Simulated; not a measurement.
**V_O (+2) in a 72-atom cell of SiO2 (P3_121)**

Aim: the structure, spin and electronic states of V_O in SiO2 (P3_121) with charge +2. The model is a cell of 72 host atoms with 1 O taken out.

Method: plane-wave PAW DFT, r2SCAN; relaxation and single points of a defect supercell at fixed charge in a uniform background.

## 1. The structure

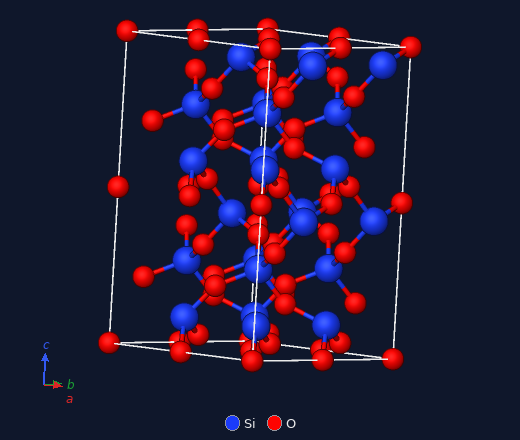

The cell as given, slightly off an axis (silicon blue, oxygen red). Bonds to atoms that aren't drawn are left out. Some periodic images of atoms are drawn too.

The cell holds 71 atoms: 24 Si and 47 O. Cell: a = 9.842 Å, b = 9.842 Å, c = 10.833 Å, α = 90.0°, β = 90.0°, γ = 120.0°. It derives from SiO2 (space group P3_121). Nearest the centre at fractional (0.293, 0.428, 0.559): Si10 at 1.61 Å, Si29 at 1.62 Å, O15 at 2.62 Å, O33 at 2.62 Å, O9 at 2.62 Å, O34 at 2.64 Å, O4 at 2.65 Å, O14 at 2.65 Å. The cell carries charge +2.

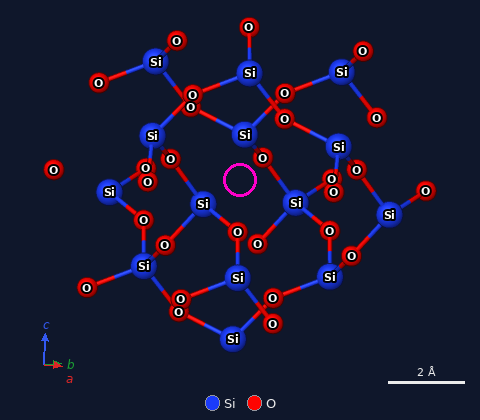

The atoms within 5 Å of the centre. A ring marks the centre wherever it is empty. Bonds to atoms that aren't drawn are left out.

Screening for the image-charge correction: ε∞ = (2.49, 2.49, 2.52), ε0 = (4.64, 4.64, 4.86), computed on the host (DFPT, PBEsol, on the r2SCAN cell), and a cell off the functional's own equilibrium shifts the ionic part.

The cell's shortest repeat is 9.8 Å.

## 2. Geometry, r2SCAN

Each atom starts 0.05 Å or so off its site in a random direction. Forces are taken at one point at (¼, ¼, ¼). The cell holds 2 electrons fewer than the neutral one, with a uniform background that keeps it neutral on the whole.

File qp2.relax/input.yaml:

```yaml
crystal:
  lattice:
    - [9.84220413, 0.0, 0.0]
    - [-4.92110207, 8.52359881, 0.0]
    - [0.0, 0.0, 10.83306953]
  atoms:
    - { symbol: Si, position: [0.26551436, 0.26551436, 0.0] }
    - { symbol: Si, position: [0.0, 0.23448564, 0.33333333] }
    - { symbol: Si, position: [0.23448564, 0.0, 0.16666667] }
    - { symbol: O, position: [0.13451903, 0.2066065, 0.39229212] }
    - { symbol: O, position: [0.2933935, 0.42791253, 0.05895878] }
    - { symbol: O, position: [0.07208747, 0.36548097, 0.22562545] }
    - { symbol: O, position: [0.2066065, 0.13451903, 0.10770788] }
    - { symbol: O, position: [0.36548097, 0.07208747, 0.27437455] }
    - { symbol: O, position: [0.42791253, 0.2933935, 0.44104122] }
    - { symbol: Si, position: [0.26551436, 0.26551436, 0.5] }
    - { symbol: Si, position: [0.0, 0.23448564, 0.83333333] }
    - { symbol: Si, position: [0.23448564, 0.0, 0.66666667] }
    - { symbol: O, position: [0.13451903, 0.2066065, 0.89229212] }
    - { symbol: O, position: [0.07208747, 0.36548097, 0.72562545] }
    - { symbol: O, position: [0.2066065, 0.13451903, 0.60770788] }
    - { symbol: O, position: [0.36548097, 0.07208747, 0.77437455] }
    - { symbol: O, position: [0.42791253, 0.2933935, 0.94104122] }
    - { symbol: Si, position: [0.26551436, 0.76551436, 0.0] }
    - { symbol: Si, position: [0.0, 0.73448564, 0.33333333] }
    - { symbol: Si, position: [0.23448564, 0.5, 0.16666667] }
    - { symbol: O, position: [0.13451903, 0.7066065, 0.39229212] }
    - { symbol: O, position: [0.2933935, 0.92791253, 0.05895878] }
    - { symbol: O, position: [0.07208747, 0.86548097, 0.22562545] }
    - { symbol: O, position: [0.2066065, 0.63451903, 0.10770788] }
    - { symbol: O, position: [0.36548097, 0.57208747, 0.27437455] }
    - { symbol: O, position: [0.42791253, 0.7933935, 0.44104122] }
    - { symbol: Si, position: [0.26551436, 0.76551436, 0.5] }
    - { symbol: Si, position: [0.0, 0.73448564, 0.83333333] }
    - { symbol: Si, position: [0.23448564, 0.5, 0.66666667] }
    - { symbol: O, position: [0.13451903, 0.7066065, 0.89229212] }
    - { symbol: O, position: [0.2933935, 0.92791253, 0.55895878] }
    - { symbol: O, position: [0.07208747, 0.86548097, 0.72562545] }
    - { symbol: O, position: [0.2066065, 0.63451903, 0.60770788] }
    - { symbol: O, position: [0.36548097, 0.57208747, 0.77437455] }
    - { symbol: O, position: [0.42791253, 0.7933935, 0.94104122] }
    - { symbol: Si, position: [0.76551436, 0.26551436, 0.0] }
    - { symbol: Si, position: [0.5, 0.23448564, 0.33333333] }
    - { symbol: Si, position: [0.73448564, 0.0, 0.16666667] }
    - { symbol: O, position: [0.63451903, 0.2066065, 0.39229212] }
    - { symbol: O, position: [0.7933935, 0.42791253, 0.05895878] }
    - { symbol: O, position: [0.57208747, 0.36548097, 0.22562545] }
    - { symbol: O, position: [0.7066065, 0.13451903, 0.10770788] }
    - { symbol: O, position: [0.86548097, 0.07208747, 0.27437455] }
    - { symbol: O, position: [0.92791253, 0.2933935, 0.44104122] }
    - { symbol: Si, position: [0.76551436, 0.26551436, 0.5] }
    - { symbol: Si, position: [0.5, 0.23448564, 0.83333333] }
    - { symbol: Si, position: [0.73448564, 0.0, 0.66666667] }
    - { symbol: O, position: [0.63451903, 0.2066065, 0.89229212] }
    - { symbol: O, position: [0.7933935, 0.42791253, 0.55895878] }
    - { symbol: O, position: [0.57208747, 0.36548097, 0.72562545] }
    - { symbol: O, position: [0.7066065, 0.13451903, 0.60770788] }
    - { symbol: O, position: [0.86548097, 0.07208747, 0.77437455] }
    - { symbol: O, position: [0.92791253, 0.2933935, 0.94104122] }
    - { symbol: Si, position: [0.76551436, 0.76551436, 0.0] }
    - { symbol: Si, position: [0.5, 0.73448564, 0.33333333] }
    - { symbol: Si, position: [0.73448564, 0.5, 0.16666667] }
    - { symbol: O, position: [0.63451903, 0.7066065, 0.39229212] }
    - { symbol: O, position: [0.7933935, 0.92791253, 0.05895878] }
    - { symbol: O, position: [0.57208747, 0.86548097, 0.22562545] }
    - { symbol: O, position: [0.7066065, 0.63451903, 0.10770788] }
    - { symbol: O, position: [0.86548097, 0.57208747, 0.27437455] }
    - { symbol: O, position: [0.92791253, 0.7933935, 0.44104122] }
    - { symbol: Si, position: [0.76551436, 0.76551436, 0.5] }
    - { symbol: Si, position: [0.5, 0.73448564, 0.83333333] }
    - { symbol: Si, position: [0.73448564, 0.5, 0.66666667] }
    - { symbol: O, position: [0.63451903, 0.7066065, 0.89229212] }
    - { symbol: O, position: [0.7933935, 0.92791253, 0.55895878] }
    - { symbol: O, position: [0.57208747, 0.86548097, 0.72562545] }
    - { symbol: O, position: [0.7066065, 0.63451903, 0.60770788] }
    - { symbol: O, position: [0.86548097, 0.57208747, 0.77437455] }
    - { symbol: O, position: [0.92791253, 0.7933935, 0.94104122] }
  host:
    repeats: [2, 2, 2]
    atoms:
      - { symbol: Si, position: [0.53102872, 0.53102872, 0.0] }
      - { symbol: Si, position: [0.0, 0.46897128, 0.66666667] }
      # ... 7 more atoms of the perfect host
total_charge: 2
basis:
  ecutwfc: 500
  xc_grid: 2
hamiltonian:
  xc: r2scan
  pseudopotentials: { kind: paw, paw: { folder: soft_1 } }
kpoints:
  mp_grid: { grid: [1, 1, 1], shift: [0.25, 0.25, 0.25] }
scf:
  occupations: { method: fixed }
  max_iter: 80
output:
  forces: true
  charged_corrections:
    epsilon: [2.49, 2.49, 2.52]
    static_epsilon: [4.64, 4.64, 4.86]
    defect_position: [0.293394, 0.427913, 0.558959]
relax:
  f_tol: 0.02
  max_steps: 80
  random_displacement: { amplitude: 0.05, seed: 6549 }
checkpoint:
  write: "../qp2.relax.run"
  compress: false
  write_wavefunctions: true
  write_every: 100000
```

On the command line:

```sh
$ dft run input.yaml --threads 8 --pin off --max-ram 22609MiB --backend cpu --events-out ev --progress --plain --runs-dir out
```

Numbers of over 12 decimals in the logs are rounded to 6 here.

Log:

```text
[... repeated set-up lines and file paths are left out, and long positions are rounded to six places ...]
Engine: dft, aarch64-unknown-linux-gnu
Pseudopotentials: kind: paw
Pseudopotential: Si, paw, valence charge 4, recommended cutoff 500 eV (meta_gga), soft_1/Si.paw
Pseudopotential: O, paw, valence charge 6, recommended cutoff 500 eV (meta_gga), soft_1/O.paw
Functional definition: r2SCAN
  parameter k0 = 0.174
  parameter k1 = 0.065
  parameter a1 = 4.9479
  exchange = r2scan_x(k0 = k0, k1 = k1, a1 = a1)
  correlation = r2scan_c
Crystal: 71 atoms, lattice volume = 908.797 Å³
Basis set: ecut = 500 eV, 23025 PW (Γ), exchange–correlation on 144×144×160 points (8 copies of the dense FFT grid, shifted against one another)
Bands: 259, of which v1, the nominal top of the filled ones, is band 188 counted from 1 (187 counted from 0)
Symmetry: 1 space group operations
k-points: 1
Non-local potential: Si, projectors of the file, l = 0: 2, l = 1: 2, l = 2: 1
Non-local potential: O, projectors of the file, l = 0: 2, l = 1: 2, l = 2: 1
PAW form: soft (Blöchl's): semilocal exchange-correlation on the pseudo side does not see the compensation charge
PAW frozen core: Si, regenerated for the run's functional (the file was generated under x = pbe(κ = 0.804, μ = 0.219515), c = pbe(β = 0.066725))
PAW frozen core: O, regenerated for the run's functional (the file was generated under x = pbe(κ = 0.804, μ = 0.219515), c = pbe(β = 0.066725))
PAW one-centre angular grid: Si, 302 points (default); XC on 160 Gauss nodes
PAW one-centre angular grid: O, 302 points (default); XC on 160 Gauss nodes
Initial density: superposition of atomic densities (chi_scale 0.1, normalization cell, long waves kept (reshape's long-wave potential 0.20 eV rms))
Initial wavefunctions: pseudopotential atomic-orbital guess
Functional: x = r2scan, c = r2scan; τ floored in thin density (d = 2e-4 eV/Å³)
SCF iter   1: F=—  HF=-42191.590394 eV  |F-HF|=—  |Δ(HF+E_count)|=         —  Δρ=1.41e-1  dr2=1.72e2  dr2_τ=1.74e1  ethr=3.10e-3  ⟨swp⟩=6.0  Hψ=992  notcnv=0  defer=69
preconditioner: auto → Resta (q_TF=auto, 2.355 Å⁻¹)  ε∞=2.5  [insulator: Δε(μ)=3.572 eV  Ē_g=19.224 eV  n_scr=212 (ndim 8)  ℏωp=23.9 eV  f_vac=0.005  ε∞_Penn≈2.5]
SCF iter   2: F=—  HF=-42148.796264 eV  |F-HF|=—  |Δ(HF+E_count)|=    4.28e1  Δρ=5.07e-2  dr2=1.83e1  dr2_τ=3.93e0  ethr=3.10e-3  ⟨swp⟩=5.0  Hψ=607  notcnv=0  defer=69
SCF iter   3: F=—  HF=-42153.785601 eV  |F-HF|=—  |Δ(HF+E_count)|=    4.99e0  Δρ=3.36e-2  dr2=1.18e1  dr2_τ=6.79e-1  ethr=3.10e-3  ⟨swp⟩=3.0  Hψ=461  notcnv=0  defer=69
SCF iter   4: F=—  HF=-42152.133285 eV  |F-HF|=—  |Δ(HF+E_count)|=    1.65e0  Δρ=2.19e-2  dr2=5.88e0  dr2_τ=1.94e-1  ethr=3.10e-3  ⟨swp⟩=3.0  Hψ=244  notcnv=0  defer=69
SCF iter   5: F=—  HF=-42153.359174 eV  |F-HF|=—  |Δ(HF+E_count)|=    1.23e0  Δρ=2.03e-2  dr2=5.92e0  dr2_τ=3.18e-1  ethr=1.56e-3  ⟨swp⟩=3.0  Hψ=416  notcnv=0  defer=69
SCF iter   6: F=—  HF=-42152.742422 eV  |F-HF|=—  |Δ(HF+E_count)|=   6.17e-1  Δρ=2.34e-2  dr2=7.85e0  dr2_τ=1.97e-1  ethr=1.56e-3  ⟨swp⟩=2.0  Hψ=195  notcnv=0  defer=69
SCF iter   7: F=—  HF=-42152.711753 eV  |F-HF|=—  |Δ(HF+E_count)|=   3.07e-2  Δρ=1.07e-2  dr2=3.46e0  dr2_τ=4.26e-2  ethr=1.56e-3  ⟨swp⟩=1.0  Hψ=267  notcnv=0  defer=69
SCF iter   8: F=—  HF=-42152.510354 eV  |F-HF|=—  |Δ(HF+E_count)|=   2.01e-1  Δρ=9.60e-3  dr2=2.69e0  dr2_τ=1.65e-2  ethr=9.21e-4  ⟨swp⟩=1.0  Hψ=193  notcnv=0  defer=69
SCF iter   9: F=—  HF=-42152.185569 eV  |F-HF|=—  |Δ(HF+E_count)|=   3.25e-1  Δρ=6.11e-3  dr2=9.01e-1  dr2_τ=8.66e-3  ethr=7.16e-4  ⟨swp⟩=2.0  Hψ=195  notcnv=0  defer=69
SCF iter  10: F=—  HF=-42152.103352 eV  |F-HF|=—  |Δ(HF+E_count)|=   8.22e-2  Δρ=3.26e-3  dr2=1.95e-1  dr2_τ=4.19e-3  ethr=2.40e-4  ⟨swp⟩=1.0  Hψ=267  notcnv=0  defer=69
SCF iter  11: F=—  HF=-42152.121495 eV  |F-HF|=—  |Δ(HF+E_count)|=   1.81e-2  Δρ=1.43e-2  dr2=4.90e0  dr2_τ=7.76e-2  ethr=5.19e-5  ⟨swp⟩=2.0  Hψ=339  notcnv=0  defer=69  recentre
SCF iter  12: F=—  HF=-42152.143456 eV  |F-HF|=—  |Δ(HF+E_count)|=   2.20e-2  Δρ=5.22e-3  dr2=8.10e-1  dr2_τ=8.25e-3  ethr=5.19e-5  ⟨swp⟩=2.0  Hψ=298  notcnv=0  defer=69
SCF iter  13: F=—  HF=-42152.093682 eV  |F-HF|=—  |Δ(HF+E_count)|=   4.98e-2  Δρ=3.15e-3  dr2=1.65e-1  dr2_τ=3.73e-3  ethr=5.19e-5  ⟨swp⟩=2.0  Hψ=195  notcnv=0  defer=69
SCF iter  14: F=—  HF=-42152.103623 eV  |F-HF|=—  |Δ(HF+E_count)|=   9.94e-3  Δρ=3.56e-3  dr2=3.83e-1  dr2_τ=4.20e-3  ethr=4.39e-5  ⟨swp⟩=1.0  Hψ=267  notcnv=0  defer=69  recentre
SCF iter  15: F=—  HF=-42152.089846 eV  |F-HF|=—  |Δ(HF+E_count)|=   1.38e-2  Δρ=1.83e-3  dr2=6.40e-2  dr2_τ=7.81e-4  ethr=4.39e-5  ⟨swp⟩=1.0  Hψ=193  notcnv=0  defer=69
SCF iter  16: F=—  HF=-42152.087708 eV  |F-HF|=—  |Δ(HF+E_count)|=   2.14e-3  Δρ=1.60e-3  dr2=5.60e-2  dr2_τ=6.36e-4  ethr=1.70e-5  ⟨swp⟩=1.0  Hψ=193  notcnv=0  defer=69
SCF iter  17: F=—  HF=-42152.085533 eV  |F-HF|=—  |Δ(HF+E_count)|=   2.17e-3  Δρ=1.13e-3  dr2=2.67e-2  dr2_τ=3.78e-4  ethr=1.49e-5  ⟨swp⟩=1.0  Hψ=193  notcnv=0  defer=69
SCF iter  18: F=—  HF=-42152.083855 eV  |F-HF|=—  |Δ(HF+E_count)|=   1.68e-3  Δρ=6.42e-4  dr2=1.18e-2  dr2_τ=1.32e-4  ethr=7.10e-6  ⟨swp⟩=1.0  Hψ=193  notcnv=0  defer=69
[...]
relax step   8: F+E_penalty+E_count = -42159.08356639 eV  Δ(F+E_penalty+E_count) = -2.632e-1 eV  max|allowed force component| = 7.696e-1 eV/Å  Δτ_max = 0.1939 Å  (6 SCF iters, dr2 threshold 1.00e-4 eV, accepted)
relax step   9: F+E_penalty+E_count = -42159.11516732 eV  Δ(F+E_penalty+E_count) = -3.160e-2 eV  max|allowed force component| = 1.405e0 eV/Å  Δτ_max = 0.1968 Å  (6 SCF iters, dr2 threshold 1.00e-4 eV, accepted)
relax step  10: F+E_penalty+E_count = -42159.29292733 eV  Δ(F+E_penalty+E_count) = -1.778e-1 eV  max|allowed force component| = 1.585e-1 eV/Å  Δτ_max = 0.1731 Å  (6 SCF iters, dr2 threshold 1.00e-4 eV, accepted)
relax step  11: F+E_penalty+E_count = -42159.30900048 eV  Δ(F+E_penalty+E_count) = -1.607e-2 eV  max|allowed force component| = 9.150e-2 eV/Å  Δτ_max = 0.0530 Å  (8 SCF iters, dr2 threshold 1.57e-6 eV, accepted)
relax step  12: F+E_penalty+E_count = -42159.31012539 eV  Δ(F+E_penalty+E_count) = -1.125e-3 eV  max|allowed force component| = 1.544e-2 eV/Å  Δτ_max = 0.0103 Å  (7 SCF iters, dr2 threshold 5.23e-7 eV, accepted)
[...]
relax step  13: F+E_penalty+E_count = -42159.31012540 eV  Δ(F+E_penalty+E_count) = -1.332e-8 eV  max|allowed force component| = 1.544e-2 eV/Å  Δτ_max = 0.0000 Å  (2 SCF iters, accepted)
NSCF: frozen V_eff on 1 k-points
the band table was solved once a step of the walk had ended and its energy, with any forces and stress, was formed, with the checks that follow a solve (1427 applications of the Hamiltonian). They found nothing against the state; [...]
iter 1 solved again at ethr=2.17e-12 eV; its pass at ethr=3.10e-3 eV (dr2=8.16e-9 eV) is discarded
SCF iter   1: F=—  HF=-42159.310125 eV  |F-HF|=—  |Δ(HF+E_count)|=         —  Δρ=9.47e-7  dr2=8.13e-9  dr2_τ=6.18e-10  ethr=2.17e-12  ⟨swp⟩=2.0  Hψ=880  notcnv=0
SCF iter   2: F=-42159.310125 eV  HF=-42159.310125 eV  |F-HF|=7.49e-10  |Δ(HF+E_count)|=  2.76e-10  Δρ=4.80e-7  dr2=2.53e-9  dr2_τ=7.47e-11  ethr=2.16e-12  ⟨swp⟩=2.0  Hψ=451  notcnv=0
SCF 14 converged in 2 iterations: F = -42159.310125 eV  dr2 = 2.53e-9
NSCF: frozen V_eff on 1 k-points
the band table was solved once a step of the walk had ended and its energy, with any forces and stress, was formed, with the checks that follow a solve (919 applications of the Hamiltonian). They found nothing against the state; [...]
SCF converged after 2 iterations
Free energy (F): -42159.310125 eV
Harris-Foulkes:  -42159.310125 eV  (|F-HF|=7.49e-10)
Internal energy: -42159.310125 eV  (E = F + TS)
E sigma→0 (E₀):  -42159.310125 eV
Fermi energy:    2.026956 eV
--- Per-component energies (eV) ---
  E_band       = -1958.915737
  E_kinetic    = 9197.340520
  E_local      = -23839.207936  (includes V_loc(G=0)·N_el)
  E_nonlocal   = 2933.210693
  E_hartree    = 8840.760548
  E_xc         = -4630.832494
  E_vxc        = -6093.004710  (∫ρ·V_xc dr)
  E_paw        = -20235.302493  (= ΣΔE_a)
  E_vpaw       = -2219.942036  (= ΣTr[D̂ρ^β])
  E_aug_tail   = 0.013282  (compensation charges beyond the density's cutoff)
  E_vtau       = 381.152799  (kinetic-family band-sum trace: ∫τ·v_τ [+ j·A + Jᵃ·Aᵃ] dr)
  E_ewald      = -14421.956619
  E_core_change = -3.335627  (= ΣΔE_core)
  E_smearing   = -0.000000  (= −TS)
  E_closure    = 0.000000  (closes the sum)
  E_deformation_potential = 23.483621  (in the stress; not in F)
  Σ components = -42159.310125   (vs F -42159.310125, Δ=0.00e0)
--- Forces (eV/Å), atoms counted from 1 ---
  atom   1  Si    -0.00097475    -0.00058288    -0.00207345
  atom   2  Si    -0.00436266     0.00654524    -0.00530836
  [... 1 atom left out ...]
  atom   4  O      0.01416629     0.00049454     0.01217546
  [... 4 atoms left out ...]
  atom   9  O     -0.00235033    -0.00133955    -0.00111499
  atom  10  Si    -0.01377694     0.00206860    -0.01539765
  [... 3 atoms left out ...]
  atom  14  O     -0.00070112    -0.00154118     0.00117442
  atom  15  O     -0.00005411    -0.00241581     0.00319855
  [... 9 atoms left out ...]
  atom  25  O     -0.00291148    -0.00149248    -0.00289345
  [... 3 atoms left out ...]
  atom  29  Si     0.00544979     0.00430313    -0.00335237
  [... 3 atoms left out ...]
  atom  33  O     -0.00048193    -0.00448980     0.00562439
  atom  34  O     -0.00601495    -0.00106366    -0.00191150
  [... 9 atoms left out ...]
  atom  44  O      0.00336976    -0.00086641    -0.00075625
  [... 27 atoms left out ...]
  max |Σ_I F_I| component: 2.66e-3 eV/Å
--- Charged-cell corrections in eV (Makov–Payne, q = +2.000 e, ε = [4.640, 4.640, 4.860]) ---
  F (periodic)     = -42159.310125  (uncorrected; the corrections below are reported, never added to it)
  E_corr1          = +1.791898  (monopole, q²α_M/2ε̄L, of the cell on which ε is isotropic)
  F Makov-Payne    = -42157.518227  (F + E_corr1; no measured alignment; for a localised charge, not one spread in a band: unchecked)
  no potential alignment in this run, which stands beside a crystal: run the host's input off dft write-host-input, and read the two finished runs by dft place-levels (neither reads a slab, a wire or a sheet, whose cell leaves a vacuum)
--- Band table (eV) ---
  k-point 0: bands = ["-19.0733", "-18.8176", "-18.2861", "-18.1449", [... 251 left out ...] "14.6515", "14.7134", "14.7520", "14.8246"]
--- Relaxed structure (13 steps of the walk, 13 accepted, 0 SCFs on fresh bases) ---
  F+E_penalty+E_count = -42159.31012540 eV   max|allowed force component| = 1.544e-2 eV/Å
  atoms:
    - { symbol: Si, position: [0.274019, 0.267373, -0.000938] }
    - { symbol: Si, position: [-0.013617, 0.234495, 0.327311] }
    [... 1 atom left out ...]
    - { symbol: O, position: [0.121581, 0.207157, 0.393919] }
    [... 4 atoms left out ...]
    - { symbol: O, position: [0.413815, 0.264045, 0.426440] }
    - { symbol: Si, position: [0.245133, 0.201426, 0.477339] }
    [... 3 atoms left out ...]
    - { symbol: O, position: [0.067116, 0.397355, 0.750515] }
    - { symbol: O, position: [0.206356, 0.141891, 0.614093] }
    [... 9 atoms left out ...]
    - { symbol: O, position: [0.352238, 0.567697, 0.282079] }
    [... 3 atoms left out ...]
    - { symbol: Si, position: [0.194884, 0.578227, 0.748204] }
    [... 3 atoms left out ...]
    - { symbol: O, position: [0.196295, 0.658779, 0.620930] }
    - { symbol: O, position: [0.361871, 0.601325, 0.787374] }
    [... 9 atoms left out ...]
    - { symbol: O, position: [0.923856, 0.300951, 0.434822] }
    [... 27 atoms left out ...]
```

Wall time 2.3 min (8 threads of Arm Neoverse V2, shared host); peak memory 2.1 GiB.

(Continued in part 2 of 2.)

[Logs are printed without paths, hosts, clocks, repeated set-up lines and the standing remarks that a program may print on its own settings, such as how far it seeks lower states.]

[Hosts, paths, dates, database ids (printed as entryN), source tags and the programs' standing remarks are cut or masked in the printed files.]

[A defect's name tells the site on which it was built; relaxed atoms can leave that site.]

[For some hosts the program warned that the k-mesh of the response run may be too coarse for force constants and the static dielectric constant; such warnings are not shown here.]
